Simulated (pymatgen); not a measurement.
# NiF₃: X-ray and neutron lines compared

NiF₃, trigonal, space group R3̄ (No. 148), a = 4.753 Å and c = 12.965 Å (computed by DFT). The two patterns below are simulations from the same structure, for Mo Kα₁ radiation (0.7093 Å) and neutrons of 1.225 Å (without magnetic scattering). The axis Q = 4π sin θ/λ doesn’t depend on the wavelength, so lines of the same planes stand at the same place.

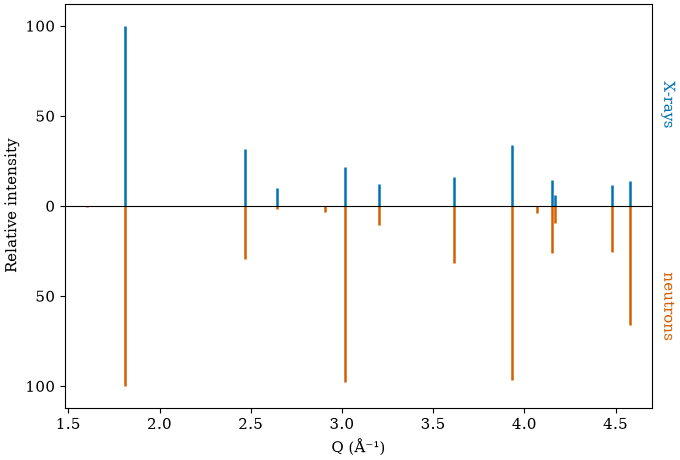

(012), at d = 3.475 Å, is the strongest line with both in the range shown. (113) goes from 21 % with X-rays to 98 % with neutrons. X-rays scatter from electrons, so Ni with 28 of them outweighs F with 9, and the atoms' scattering falls off towards high Q. Neutrons scatter from nuclei, without such a fall-off, and with scattering lengths that have nothing to do with the number of electrons: 10.3 fm for Ni and 5.7 fm for F. The X-ray pattern was computed with B factors of 0.5 to 0.8 Å², the neutron pattern with B factors of 0.7 to 0.9 Å². Both patterns are scaled to their strongest line in the range shown; lines under about 1 % are missing. The structure is taken as given: this run doesn't tell whether it is the form that the compound takes at room conditions.

Measured cost of the runs behind these results (pymatgen, NiF3), all on 1 thread of Arm Neoverse N1, shared host:

| run | wall time |
| --- | --- |
| X-ray powder pattern | 2 s |
| neutron powder pattern | 2 s |
